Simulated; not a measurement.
# Field-gradient calculation of Sn

- system: Sn (I4/mmm, 1 atom in the cell)
- method: DFT, PBE, PAW with the program's default frozen-core files, scalar-relativistic, no spin polarisation

The structure derives from an entry of the Crystallography Open Database. Its volume is 1.03 times that of the source entry. It belongs to a series of runs on one base structure; here: volume scaled by 1.03, PAW files. Figures and captions count atoms from 1; the log counts them from 0 in places.

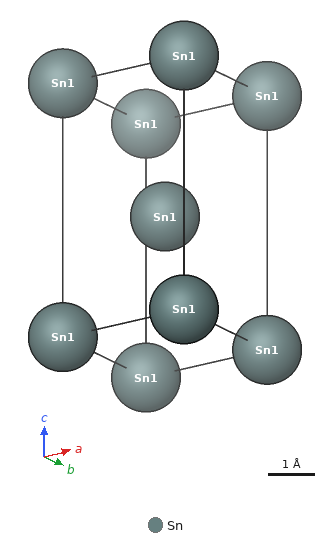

**Figure 1.** The input geometry (spheres-only view of the cell 2 times as large as that of the calculation, set on its symmetry axes, seen at an oblique angle; atoms are numbered from 1 in the order of the input).

**Results in brief**

```csv
quantity,value
outcome,converged
space group (tolerance 0.01 Å),I4/mmm (139)
electrons treated,14
free energy,−6024.0962 eV
Fermi energy,9.322 eV
pressure,−2.67 GPa
field gradient V_zz (10²¹ V/m²),Sn 8.53
largest force (length of the vector),under 0.001 eV/Å
hardware,"1 thread of Intel Xeon (Granite Rapids), 64 GiB of memory available, shared host"
wall time,6.2 s
peak memory,0.52 GiB
```

**Notes**

The program warns: the field gradients leave out spin–orbit coupling.

**Input file**
```yaml
crystal:
  lattice:
    - [-1.6065010244, 1.6065010244, 2.9445196993]
    - [1.6065010244, -1.6065010244, 2.9445196993]
    - [1.6065010244, 1.6065010244, -2.9445196993]
  atoms:
    - { symbol: Sn, position: [0.0, 0.0, 0.0] }
kpoints:
  mp_grid: { grid: [18, 18, 18] }
scf:
  occupations: { method: fermi_dirac, width: 0.03 }
hamiltonian:
  xc: pbe
  pseudopotentials: { kind: paw }
output:
  forces: true
  stress: true
  eigenvalues: true
  efg: { contact_densities: true }
  write_density: true
  write_potential: true
  elf: true
  volumetric_format: npy
```

Command:
```bash
dft run input.yaml --threads 1 --pin off --max-ram 3072MiB --backend cpu --events-out ev --progress --plain --runs-dir out
```

**Output**
```
Sn: output.efg is read without spin–orbit coupling, which moves field gradients at and beside such atoms by some per cent and up to a factor of two; PAW files take it under magnetization.noncollinear and magnetization.spin_orbit
Engine: dft, x86_64-unknown-linux-gnu
Pseudopotentials: kind: paw
Pseudopotential: Sn, paw, valence charge 14, recommended cutoff 420 eV (normal), Sn.paw
Functional definition: PBE
  parameter kappa = 0.804
  parameter beta = 0.06672455060314922
  exchange = pbe_x(kappa = kappa, mu = beta*pi^2/3)
  correlation = pbe_c(beta = beta)
Crystal: 1 atoms, lattice volume = 30.397 Å³
Basis set: ecut = 420 eV, 589 PW (Γ), exchange–correlation on 50×50×50 points (8 copies of the dense FFT grid, shifted against one another)
Bands: 11, of which v1, the nominal top of the filled ones, is band 7 counted from 1 (6 counted from 0)
Symmetry: 16 space group operations
Space group: I4/mmm (ITA 139), of the structure as read, at distance tolerance 3.1e-5 Å
k-points: 480 of 5832
Non-local potential: Sn, projectors of the file, l = 0: 2, l = 1: 2, l = 2: 2, l = 3: 2
PAW form: soft (Blöchl's): semilocal exchange-correlation on the pseudo side does not see the compensation charge
PAW one-centre angular grid: Sn, 590 points (default); XC on 64 Gauss nodes
Initial density: superposition of atomic densities (neutral atoms: chi_scale 0, normalization atom), corrected by the library's trained network
Initial wavefunctions: pseudopotential atomic-orbital guess
Functional: x = pbe(κ = 0.804, μ = 0.2195149727645171), c = pbe(β = 0.06672455060314922)
SCF iter   1: F=—  HF=-6024.096772 eV  |F-HF|=—  |Δ(HF+E_count)|=         —  Δρ=8.23e-4  dr2=1.37e-4  ethr=1.77e-3  ⟨swp⟩=5.8  Hψ=31985  notcnv=0
preconditioner: auto → Kerker (q_TF=auto, 2.398 Å⁻¹)  [metal: Δε(μ)=0.030 eV  Ē_g=22.691 eV  σ=0.030 eV  W_gap=0.24  n_scr=10 (ndim 8)  ℏωp=25.2 eV  f_vac=0.000  D(μ)=0.63/eV (n_scr^D=0)]
SCF iter   2: F=—  HF=-6024.096107 eV  |F-HF|=—  |Δ(HF+E_count)|=   6.65e-4  Δρ=5.30e-4  dr2=5.57e-5  ethr=9.78e-7  ⟨swp⟩=2.4  Hψ=13228  notcnv=0
SCF iter   3: F=—  HF=-6024.096151 eV  |F-HF|=—  |Δ(HF+E_count)|=   4.43e-5  Δρ=2.43e-4  dr2=1.26e-5  ethr=3.98e-7  ⟨swp⟩=2.8  Hψ=8149  notcnv=0
SCF iter   4: F=—  HF=-6024.096166 eV  |F-HF|=—  |Δ(HF+E_count)|=   1.53e-5  Δρ=4.75e-5  dr2=4.60e-7  ethr=8.98e-8  ⟨swp⟩=2.0  Hψ=6170  notcnv=0
iter 5 did not close the SCF: its close was put off for the readings that it lacked (scf_convergence_deferred on its scf_iter line)
SCF iter   5: F=-6024.096166 eV  HF=-6024.096166 eV  |F-HF|=9.72e-9  |Δ(HF+E_count)|=   2.20e-7  Δρ=7.93e-6  dr2=1.71e-8  ethr=3.28e-9  ⟨swp⟩=2.0  Hψ=8531  notcnv=0
SCF iter   6: F=-6024.096166 eV  HF=-6024.096166 eV  |F-HF|=2.06e-10  |Δ(HF+E_count)|=  3.71e-10  Δρ=1.11e-6  dr2=4.41e-10  ethr=1.22e-10  ⟨swp⟩=6.0  Hψ=27582  notcnv=0
SCF 1 converged in 6 iterations: F = -6024.096166 eV  dr2 = 4.41e-10
  greatest PAW one-centre occupation: 0.991 electrons in one spin orbital (limit 2), on the Sn atom at site 0 (counted from 0), in its partial waves of l = 2
```

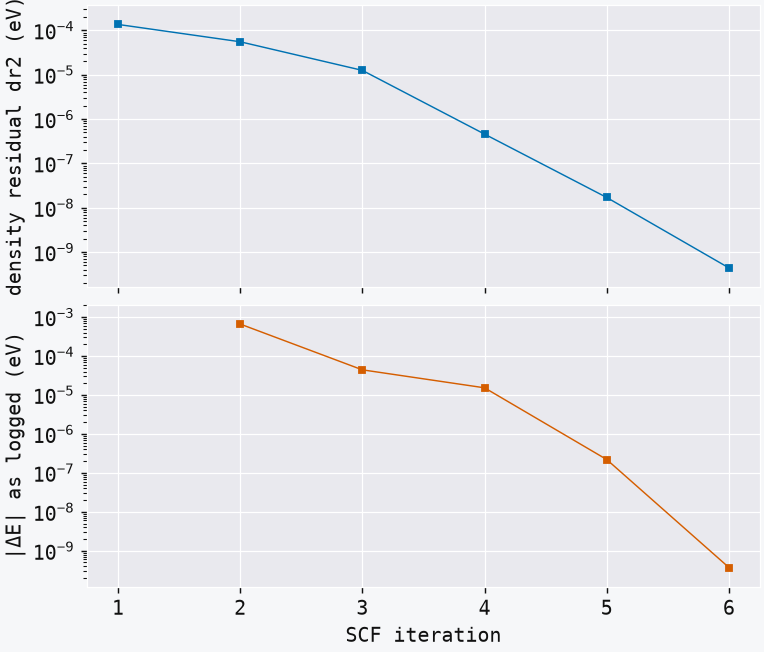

**Figure 2.** Convergence of the self-consistent field: density residual dr2 and size of the energy change against the SCF iteration. The residual falls at every step.

```
SCF converged after 6 iterations
Free energy (F): -6024.096166 eV
Harris-Foulkes:  -6024.096166 eV  (|F-HF|=2.06e-10)
Internal energy: -6024.094336 eV  (E = F + TS)
E sigma→0 (E₀):  -6024.095251 eV
Entropy (-TS):   -0.001830 eV (-1.830 meV/atom)
Fermi energy:    9.321556 eV
--- Per-component energies (eV) ---
  E_band       = -101.979743
  E_kinetic    = 184.829557
  E_local      = -908.773637  (includes V_loc(G=0)·N_el)
  E_nonlocal   = -32.794648
  E_hartree    = 551.396305
  E_xc         = -382.317568
  E_vxc        = -95.512927  (∫ρ·V_xc dr)
  E_paw        = -4134.595995  (= ΣΔE_a)
  E_vpaw       = -352.520013  (= ΣTr[D̂ρ^β])
  E_aug_tail   = -0.000000  (compensation charges beyond the density's cutoff)
  E_ewald      = -1301.838350
  E_smearing   = -0.001830  (= −TS)
  E_closure    = 0.000000  (closes the sum)
  Σ components = -6024.096166   (vs F -6024.096166, Δ=0.00e0)
--- Forces (eV/Å), atoms counted from 1 ---
  atom   1  Sn     0.00000000    -0.00000000    -0.00000000
  max |Σ_I F_I| component: 1.58e-30 eV/Å
--- Stress (GPa, compression-positive) ---
       -1.870586      -0.000000      -0.000000
       -0.000000      -1.870586       0.000000
       -0.000000       0.000000      -4.267324
  P = ⅓ Tr σ = -2.6695 GPa (-26.695 kbar)
--- PAW observables at the nuclei: V_zz in 10²¹ V/m², potentials from the cell's mean, atoms counted from 1 ---
  atom   1  Sn V_zz =    +8.526037   η = 0.0000   by run symmetry: allowed
            electrostatic potential = -8172.664016 V   contact ρ = 1236438.445143 e/Å³
--- Band table (eV; the first three rows and the last of 480) ---
  k-point 0: bands = ["-12.3206", "-12.2507", "-12.1706", "-12.1706", "-12.0890", "-1.0832", "14.8697", "16.3518", "16.3518", "19.6620", "20.1312"]
  k-point 1: bands = ["-12.3114", "-12.2469", "-12.1732", "-12.1705", "-12.0927", "-0.9914", "14.7910", "15.7658", "15.9518", "19.5411", "19.7247"]
  k-point 2: bands = ["-12.2847", "-12.2361", "-12.1807", "-12.1701", "-12.1036", "-0.7160", "14.5245", "14.6252", "15.0504", "18.4143", "19.3564"]
  k-point 479: bands = ["-12.3423", "-12.2602", "-12.1145", "-12.1145", "-12.0775", "2.1059", "5.2296", "13.4813", "13.4813", "16.7796", "17.0355"]
```

**File rho_z.tsv**
```
# z_ang	rho[e/angstrom^3]
# format = dft-planar-average/11
# lattice	-1.606501024	1.606501024	2.944519699
# lattice	1.606501024	-1.606501024	2.944519699
# lattice	1.606501024	1.606501024	-2.944519699
# sites	1
# site	50	0.000000000	0.000000000	0.000000000
0.000000	9.858477e-1
0.148765	9.548251e-1
0.297530	8.689992e-1
0.446295	7.471620e-1
0.595060	6.125499e-1
0.743825	4.853895e-1
0.892590	3.784019e-1
1.041355	2.962323e-1
1.190120	2.375995e-1
1.338885	1.982516e-1
1.487650	1.733707e-1
1.636415	1.589666e-1
1.785180	1.523987e-1
1.933945	1.523987e-1
2.082710	1.589666e-1
2.231475	1.733707e-1
2.380240	1.982516e-1
2.529005	2.375995e-1
2.677770	2.962323e-1
2.826535	3.784019e-1
2.975300	4.853895e-1
3.124065	6.125499e-1
3.272830	7.471620e-1
3.421595	8.689992e-1
3.570360	9.548251e-1
```

**File v_z.tsv**
```
# z_ang	v_es[eV]	v_tot[eV]
# format = dft-planar-average/11
# xc	pbe
# density_cutoff_ev	1680
# datasets	Sn=:simpson_from_first_knot:soft
# lattice	-1.606501024	1.606501024	2.944519699
# lattice	1.606501024	-1.606501024	2.944519699
# lattice	1.606501024	1.606501024	-2.944519699
# sites	1
# site	50	0.000000000	0.000000000	0.000000000
0.000000	8.361954e0	-3.430206e0
0.148765	8.246211e0	-3.474497e0
0.297530	7.927025e0	-3.586950e0
0.446295	7.481475e0	-3.711458e0
0.595060	7.019385e0	-3.769534e0
0.743825	6.658565e0	-3.682308e0
0.892590	6.499795e0	-3.390294e0
1.041355	6.602010e0	-2.872564e0
1.190120	6.964964e0	-2.160863e0
1.338885	7.519715e0	-1.343667e0
1.487650	8.138479e0	-5.492455e-1
1.636415	8.665530e0	8.179200e-2
1.785180	8.969065e0	4.336166e-1
1.933945	8.969065e0	4.336166e-1
2.082710	8.665530e0	8.179200e-2
2.231475	8.138479e0	-5.492455e-1
2.380240	7.519715e0	-1.343667e0
2.529005	6.964964e0	-2.160863e0
2.677770	6.602010e0	-2.872564e0
2.826535	6.499795e0	-3.390294e0
2.975300	6.658565e0	-3.682308e0
3.124065	7.019385e0	-3.769534e0
3.272830	7.481475e0	-3.711458e0
3.421595	7.927025e0	-3.586950e0
3.570360	8.246211e0	-3.474497e0
```

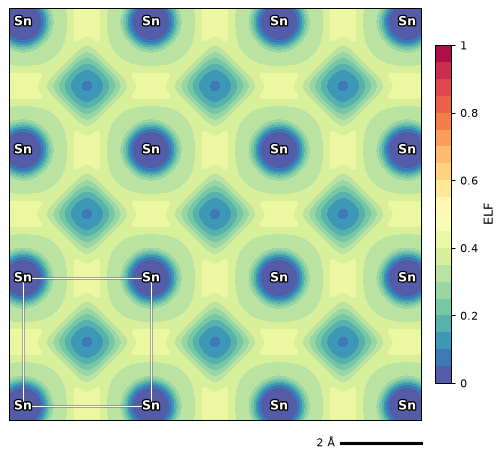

**Figure 3.** ELF on the (001) plane of the conventional cell. Atoms in the plane: Sn. Sn–Sn (3.21 Å): the ELF is about 0.45 at the midpoint, which marks metallic bonding. In a PAW calculation such maps are meaningful between the atoms, not at the nuclei.

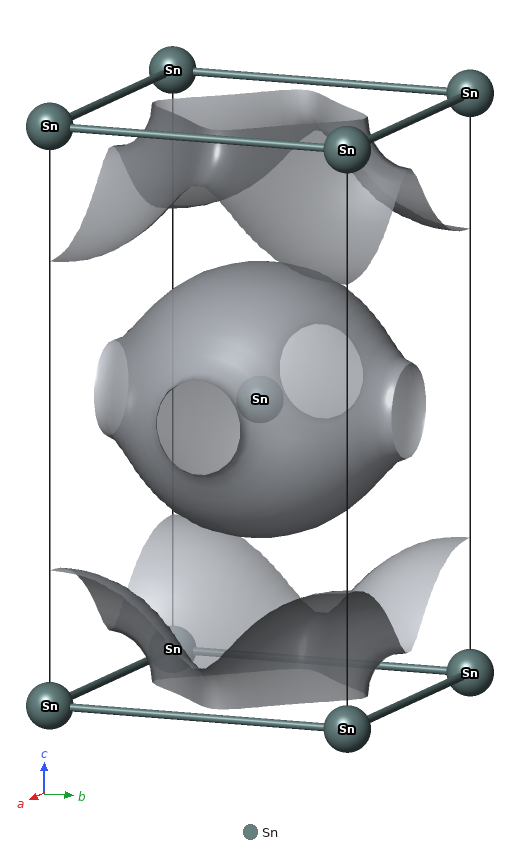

**Figure 4.** Isosurface of the valence electron density at 0.15 e/Å³ (grey), seen slightly off an axis. Sticks mark near contacts. The outline is the cell set on symmetry axes. At this value the density is joined into sheets; it holds about 90 % of the electrons treated as valence (semicore included). On the grid the lowest density along these lines, outside the cores, is 0.18 e/Å³ (Sn–Sn, 3.21 Å).
